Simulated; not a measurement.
**Molecular dynamics, with input and output: C4H6O2Sn (part 1 of 3)**

System: C4H6O2Sn.
Method: RKS revPBE-d4/def2-SVP.

The geometry comes from this level: PBE0-D4/def2-TZVP. Figures and captions count atoms from 1; the log counts them from 0 in places.

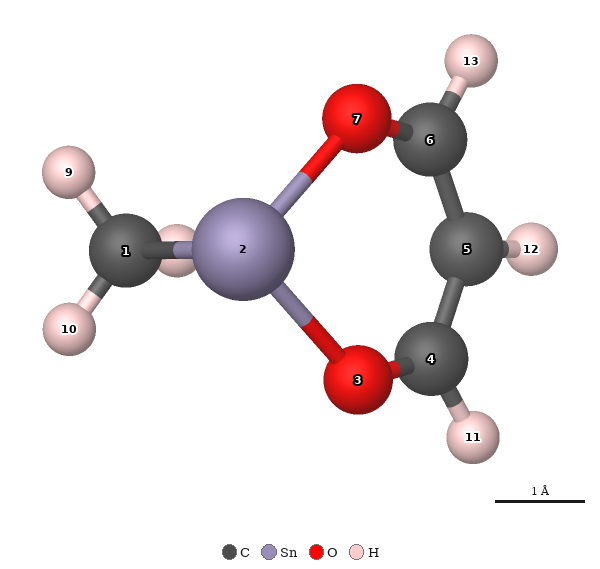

The structure as given in the input (ball-and-stick view, seen at a tilt; atoms are numbered from 1 in the order of the input). Sticks mark near contacts. Bond lengths as drawn: C–C 1.39 Å, C–H 1.08 to 1.10 Å, C–O 1.26 Å, C–Sn 2.19 Å and O–Sn 2.19 Å.

**Input file**
```yaml
crystal:
  periodic: [false, false, false]
  atoms:
    - {symbol: C, position_ang: [-0.114144, -0.860995, 2.053353]}
    - {symbol: Sn, position_ang: [1.671886, 0.061787, 1.190446]}
    - {symbol: O, position_ang: [1.281262, -0.963195, -0.705448]}
    - {symbol: C, position_ang: [0.413379, -0.636461, -1.557522]}
    - {symbol: C, position_ang: [-0.379228, 0.508547, -1.584858]}
    - {symbol: C, position_ang: [-0.297791, 1.562534, -0.677938]}
    - {symbol: O, position_ang: [0.433716, 1.657411, 0.342796]}
    - {symbol: H, position_ang: [-0.944370, -0.846116, 1.343878]}
    - {symbol: H, position_ang: [-0.414606, -0.324156, 2.957389]}
    - {symbol: H, position_ang: [0.094781, -1.898541, 2.328306]}
    - {symbol: H, position_ang: [0.283478, -1.343363, -2.388028]}
    - {symbol: H, position_ang: [-1.070330, 0.615104, -2.410031]}
    - {symbol: H, position_ang: [-0.937735, 2.432543, -0.877640]}
basis:
  gaussian: {orbitals: def2-SVP}
hamiltonian: {xc: {name: revPBE}, dispersion: d4}
md: {timestep: 1 fs, n_steps: 30, ensemble: nvt_nose_hoover, temperature: 700, initial_velocities: maxwell_boltzmann, seed: 609}
```

Launched with:
```bash
dft run in.yaml --threads 4 --pin off --events-out ev --progress --plain --max-ram 11315MiB
```

**What the program printed**
```
Functional definition: revPBE
  name "revPBE"
  cite "Zhang & Yang, Phys. Rev. Lett. 80, 890 (1998) doi:10.1103/PhysRevLett.80.890"
  cite "Perdew, Burke & Ernzerhof, Phys. Rev. Lett. 77, 3865 (1996) doi:10.1103/PhysRevLett.77.3865"
  parameter kappa = 1.245
  parameter beta = 0.06672455060314922
  exchange = pbe_x(kappa = kappa, mu = beta*pi^2/3)
  correlation = pbe_c(beta = beta)
1557 factors; their error is unknown
mean field evaluation 1: about -14148.9880 eV, gradient 8.1e1 eV
mean field evaluation 2: about -14112.8168 eV, gradient 1.4e2 eV
mean field evaluation 4: about -14163.6585 eV, gradient 2.1e1 eV
mean field evaluation 8: about -14164.6252 eV, gradient 3.5e-1 eV
mean field evaluation 16: about -14164.5614 eV, gradient 5.4e-3 eV
mean field -14164.56141584 eV, -520.5380309475 hartree, gradient 4.6e-5 eV, S^2 0.000000; 0 other end points of the search recorded, 0 dependent functions left out
the calculation of the forces begins
reference -14164.56146357 eV, -520.5380327017 hartree; 34, 34 occupied and 106, 106 virtual orbitals, 1557 factors
md step     0: t =     0.00 fs  T =   700.0 K  F+E_penalty+E_count = -14165.66310770 eV  E_kin = 0.995302 eV  conserved = -14164.66780571 eV  (33 SCF iters)
these checks for a lower state are left out or cut short: starts, cluster_reference, orbital_swaps, neighbouring_geometries, increment
1557 factors; their error is unknown
mean field -14164.46399912 eV, -520.5344509493 hartree, gradient 1.3e-5 eV, S^2 0.000000; 0 other end points of the search recorded, 0 dependent functions left out
the calculation of the forces begins
reference -14164.46404690 eV, -520.5344527050 hartree; 34, 34 occupied and 106, 106 virtual orbitals, 1557 factors
md step     1: t =     1.00 fs  T =   638.7 K  F+E_penalty+E_count = -14165.56876723 eV  E_kin = 0.908143 eV  conserved = -14164.66062654 eV  (34 SCF iters, 5 dispersion substeps)
[... from here on the SCF iterations and repeated set-up lines of each step are left out, up to the last step ...]
md step     2: t =     2.00 fs  T =   551.2 K  F+E_penalty+E_count = -14165.43927408 eV  E_kin = 0.783781 eV  conserved = -14164.65551163 eV  (34 SCF iters, 5 dispersion substeps)
md step     3: t =     3.00 fs  T =   486.4 K  F+E_penalty+E_count = -14165.34848637 eV  E_kin = 0.691635 eV  conserved = -14164.65691615 eV  (34 SCF iters, 5 dispersion substeps)
md step     4: t =     4.00 fs  T =   440.2 K  F+E_penalty+E_count = -14165.28426525 eV  E_kin = 0.625904 eV  conserved = -14164.65850600 eV  (33 SCF iters, 5 dispersion substeps)
md step     5: t =     5.00 fs  T =   399.8 K  F+E_penalty+E_count = -14165.22576756 eV  E_kin = 0.568442 eV  conserved = -14164.65758736 eV  (35 SCF iters, 5 dispersion substeps)
md step     6: t =     6.00 fs  T =   371.0 K  F+E_penalty+E_count = -14165.18426976 eV  E_kin = 0.527472 eV  conserved = -14164.65721337 eV  (35 SCF iters, 5 dispersion substeps)
md step     7: t =     7.00 fs  T =   357.8 K  F+E_penalty+E_count = -14165.16654269 eV  E_kin = 0.508749 eV  conserved = -14164.65840457 eV  (35 SCF iters, 5 dispersion substeps)
md step     8: t =     8.00 fs  T =   355.9 K  F+E_penalty+E_count = -14165.16277658 eV  E_kin = 0.505981 eV  conserved = -14164.65764577 eV  (35 SCF iters, 5 dispersion substeps)
md step     9: t =     9.00 fs  T =   376.0 K  F+E_penalty+E_count = -14165.18923616 eV  E_kin = 0.534610 eV  conserved = -14164.65577466 eV  (35 SCF iters, 5 dispersion substeps)
md step    10: t =    10.00 fs  T =   427.5 K  F+E_penalty+E_count = -14165.26648016 eV  E_kin = 0.607808 eV  conserved = -14164.66020035 eV  (35 SCF iters, 5 dispersion substeps)
md step    11: t =    11.00 fs  T =   472.0 K  F+E_penalty+E_count = -14165.33310179 eV  E_kin = 0.671058 eV  conserved = -14164.66404761 eV  (35 SCF iters, 5 dispersion substeps)
md step    12: t =    12.00 fs  T =   477.4 K  F+E_penalty+E_count = -14165.33584849 eV  E_kin = 0.678840 eV  conserved = -14164.65955818 eV  (35 SCF iters, 5 dispersion substeps)
md step    13: t =    13.00 fs  T =   474.7 K  F+E_penalty+E_count = -14165.32801349 eV  E_kin = 0.674910 eV  conserved = -14164.65624576 eV  (36 SCF iters, 5 dispersion substeps)
md step    14: t =    14.00 fs  T =   490.4 K  F+E_penalty+E_count = -14165.35267137 eV  E_kin = 0.697331 eV  conserved = -14164.65912709 eV  (36 SCF iters, 5 dispersion substeps)
md step    15: t =    15.00 fs  T =   503.7 K  F+E_penalty+E_count = -14165.37284301 eV  E_kin = 0.716121 eV  conserved = -14164.66121597 eV  (35 SCF iters, 5 dispersion substeps)
md step    16: t =    16.00 fs  T =   494.5 K  F+E_penalty+E_count = -14165.35774055 eV  E_kin = 0.703146 eV  conserved = -14164.65984058 eV  (36 SCF iters, 5 dispersion substeps)
md step    17: t =    17.00 fs  T =   472.2 K  F+E_penalty+E_count = -14165.32399603 eV  E_kin = 0.671363 eV  conserved = -14164.65864885 eV  (35 SCF iters, 5 dispersion substeps)
md step    18: t =    18.00 fs  T =   448.0 K  F+E_penalty+E_count = -14165.28954842 eV  E_kin = 0.636966 eV  conserved = -14164.65937412 eV  (33 SCF iters, 5 dispersion substeps)
md step    19: t =    19.00 fs  T =   421.5 K  F+E_penalty+E_count = -14165.25055041 eV  E_kin = 0.599358 eV  conserved = -14164.65876401 eV  (35 SCF iters, 5 dispersion substeps)
md step    20: t =    20.00 fs  T =   404.9 K  F+E_penalty+E_count = -14165.22319220 eV  E_kin = 0.575657 eV  conserved = -14164.65589499 eV  (35 SCF iters, 5 dispersion substeps)
md step    21: t =    21.00 fs  T =   418.5 K  F+E_penalty+E_count = -14165.24444479 eV  E_kin = 0.594979 eV  conserved = -14164.65866223 eV  (35 SCF iters, 5 dispersion substeps)
md step    22: t =    22.00 fs  T =   436.9 K  F+E_penalty+E_count = -14165.27480145 eV  E_kin = 0.621164 eV  conserved = -14164.66375399 eV  (35 SCF iters, 5 dispersion substeps)
md step    23: t =    23.00 fs  T =   421.3 K  F+E_penalty+E_count = -14165.24792680 eV  E_kin = 0.599089 eV  conserved = -14164.65992507 eV  (35 SCF iters, 5 dispersion substeps)
md step    24: t =    24.00 fs  T =   399.8 K  F+E_penalty+E_count = -14165.21097738 eV  E_kin = 0.568502 eV  conserved = -14164.65454036 eV  (36 SCF iters, 5 dispersion substeps)
md step    25: t =    25.00 fs  T =   415.0 K  F+E_penalty+E_count = -14165.23396416 eV  E_kin = 0.590036 eV  conserved = -14164.65701514 eV  (35 SCF iters, 5 dispersion substeps)
md step    26: t =    26.00 fs  T =   449.3 K  F+E_penalty+E_count = -14165.28549982 eV  E_kin = 0.638856 eV  conserved = -14164.66086688 eV  (36 SCF iters, 5 dispersion substeps)
md step    27: t =    27.00 fs  T =   467.8 K  F+E_penalty+E_count = -14165.30997551 eV  E_kin = 0.665094 eV  conserved = -14164.66036047 eV  (35 SCF iters, 5 dispersion substeps)
md step    28: t =    28.00 fs  T =   469.7 K  F+E_penalty+E_count = -14165.30972189 eV  E_kin = 0.667892 eV  conserved = -14164.65863950 eV  (35 SCF iters, 5 dispersion substeps)
md step    29: t =    29.00 fs  T =   469.6 K  F+E_penalty+E_count = -14165.30854372 eV  E_kin = 0.667675 eV  conserved = -14164.65906006 eV  (35 SCF iters, 5 dispersion substeps)
these checks for a lower state are left out or cut short: starts, cluster_reference, orbital_swaps, neighbouring_geometries, increment
1557 factors; their error is unknown
mean field -14164.22069326 eV, -520.5255096236 hartree, gradient 1.5e-5 eV, S^2 0.000000; 0 other end points of the search recorded, 0 dependent functions left out
the calculation of the forces begins
reference -14164.22074235 eV, -520.5255114276 hartree; 34, 34 occupied and 106, 106 virtual orbitals, 1557 factors
1557 factors; their error is unknown
mean field evaluation 256: about -14164.2810 eV, gradient 2.6e-1 eV
mean field -14164.22069326 eV, -520.5255096236 hartree, gradient 1.8e-5 eV, S^2 0.000000; 1 other end points of the search recorded, 0 dependent functions left out
the calculation of the forces begins
reference -14164.22074235 eV, -520.5255114276 hartree; 34, 34 occupied and 106, 106 virtual orbitals, 1557 factors
md step    30: t =    30.00 fs  T =   467.4 K  F+E_penalty+E_count = -14165.30492518 eV  E_kin = 0.664580 eV  conserved = -14164.65996120 eV  (35 SCF iters, 5 dispersion substeps)
```

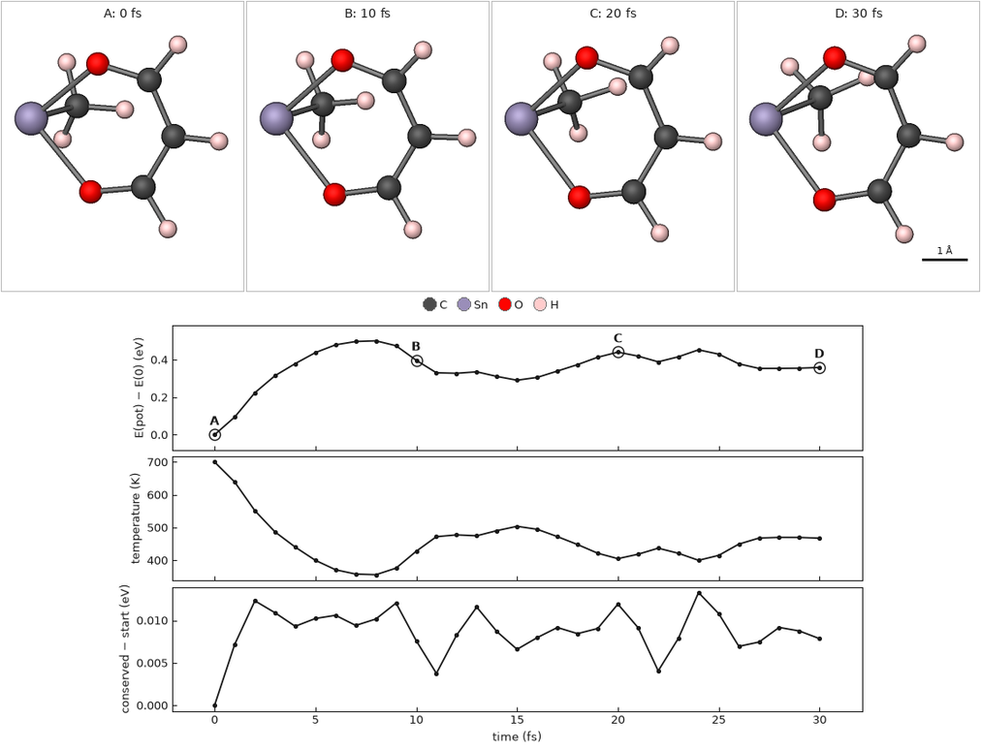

Frames of the molecular dynamics (ball-and-stick, seen at a tilt) above the curves, on which the letters mark them. The trajectory kept here has 31 frames over 30 fs. The temperature starts at 700 K, ranges from 356 to 700 K and averages 447 K over the second half. The potential energy ends 0.358 eV above its first value. The conserved quantity stays within 0.013 eV. After an unweighted best fit of the last frame on the first, the root-mean-square displacement is 0.30 Å, and H8 has moved furthest (0.66 Å).

```
Total energy: -14165.30497427 eV, -520.5653562159 hartree
Atom 0 at    -0.294066    -0.713473     2.048180 Å, force    -0.338450    -0.928998     0.213194 eV/Å
Atom 1 at     1.689822     0.041425     1.206380 Å, force    -0.733429     0.239813    -0.539091 eV/Å
Atom 2 at     1.455690    -0.995233    -0.897194 Å, force    -0.271148     0.319207     0.533216 eV/Å
Atom 3 at     0.446692    -0.688003    -1.633969 Å, force     0.282253     0.393511     0.874602 eV/Å
Atom 4 at    -0.473197     0.394116    -1.434570 Å, force     0.472638    -0.133455    -0.971704 eV/Å
Atom 5 at    -0.372236     1.579017    -0.631440 Å, force    -0.049897    -1.480048    -0.731798 eV/Å
Atom 6 at     0.401134     1.830347     0.323594 Å, force     1.298916    -0.362263     1.148247 eV/Å
Atom 7 at    -1.290823    -0.265370     1.629397 Å, force     1.538660    -0.733241     0.581589 eV/Å
Atom 8 at    -0.196780    -0.519563     3.179682 Å, force    -0.317028    -0.151002    -1.076551 eV/Å
Atom 9 at    -0.245286    -1.882168     1.911666 Å, force    -0.373637     1.669615     0.176554 eV/Å
Atom 10 at     0.349286    -1.380825    -2.523747 Å, force    -0.355430     0.552398     0.224281 eV/Å
Atom 11 at    -1.154949     0.472582    -2.288222 Å, force    -0.481862     0.110349     0.040628 eV/Å
Atom 12 at    -1.060135     2.395907    -0.855582 Å, force    -0.671587     0.504114    -0.473167 eV/Å
Dipole moment:    -0.091424    -0.017502    -0.056495 e Å
```

**Trajectory as extended XYZ (Å, eV, eV/Å), 31 frames, from step=0 to step=30**
```
13
Properties=species:S:1:pos:R:3:forces:R:3 step=0 time_fs=0.0 energy=-14165.66311 temperature=700.0
C    -0.1141   -0.8610    2.0534    0.0196   0.0362  -0.0744
Sn    1.6719    0.0618    1.1904    0.9988   0.0877   0.5881
O     1.2813   -0.9632   -0.7054    0.7765  -0.6539   0.3848
C     0.4134   -0.6365   -1.5575   -0.2886  -0.0344  -0.4022
C    -0.3792    0.5085   -1.5849   -0.2192   0.0010  -0.1795
C    -0.2978    1.5625   -0.6779   -0.3412   0.1265  -0.3376
O     0.4337    1.6574    0.3428    0.3924   0.5341   0.8600
H    -0.9444   -0.8461    1.3439   -0.4362   0.0027  -0.3598
H    -0.4146   -0.3242    2.9574   -0.1587   0.2765   0.4694
H     0.0948   -1.8985    2.3283    0.1052  -0.5388   0.1436
H     0.2835   -1.3434   -2.3880   -0.0749  -0.4177  -0.4974
H    -1.0703    0.6151   -2.4100   -0.3960   0.0608  -0.4722
H    -0.9377    2.4325   -0.8776   -0.3778   0.5194  -0.1227
13
Properties=species:S:1:pos:R:3:forces:R:3 step=1 time_fs=1.0 energy=-14165.56877 temperature=638.7
C    -0.1176   -0.8613    2.0568    0.7150   0.6369  -0.0871
Sn    1.6711    0.0610    1.1906    1.1030   0.0626   0.5833
O     1.2859   -0.9636   -0.7127    0.9287  -0.6287   0.6226
C     0.4153   -0.6338   -1.5562   -0.4033  -0.0673  -0.6290
C    -0.3822    0.5082   -1.5787   -0.1069  -0.4586  -0.2471
C    -0.2886    1.5496   -0.6709   -1.7429   1.5973  -1.1707
O     0.4289    1.6656    0.3384    0.9829   0.4419   1.6015
H    -0.8947   -0.7964    1.3241   -1.1246   0.0483  -0.7857
H    -0.3766   -0.3019    2.9500   -0.3306   0.3346   0.6754
H     0.0687   -1.8884    2.3043    0.1933  -1.2037   0.3451
H     0.2959   -1.3367   -2.3918   -0.1232  -0.4052  -0.5175
H    -1.0907    0.6010   -2.3875   -0.4234   0.1203  -0.5334
H    -0.9524    2.4534   -0.8980    0.3321  -0.4783   0.1424
13
Properties=species:S:1:pos:R:3:forces:R:3 step=2 time_fs=2.0 energy=-14165.43927 temperature=551.2
C    -0.1206   -0.8610    2.0602    0.9201   0.9770  -0.1127
Sn    1.6704    0.0603    1.1909    1.2197   0.0394   0.5768
O     1.2910   -0.9644   -0.7196    1.0093  -0.5804   0.7804
C     0.4170   -0.6312   -1.5553   -0.4641  -0.2575  -0.9331
C    -0.3853    0.5075   -1.5727   -0.1822  -0.8453  -0.4981
C    -0.2807    1.5379   -0.6649   -2.7779   2.6274  -1.8547
O     0.4247    1.6741    0.3350    1.4978   0.3781   2.2497
H    -0.8558   -0.7463    1.2967   -1.3145   0.0797  -0.7997
H    -0.3417   -0.2765    2.9491   -0.4132   0.2239   0.6170
H     0.0445   -1.8899    2.2837    0.1690  -1.4293   0.4200
H     0.3071   -1.3340   -2.4005   -0.1499  -0.2643  -0.3823
H    -1.1150    0.5880   -2.3700   -0.2781   0.1499  -0.4027
H    -0.9639    2.4697   -0.9170    0.7639  -1.0987   0.3393
```

The run behind this (13 atoms in its input) took 55 s on 4 threads of Arm Neoverse V2. The host was shared, so the time is rough. The program was a development build.
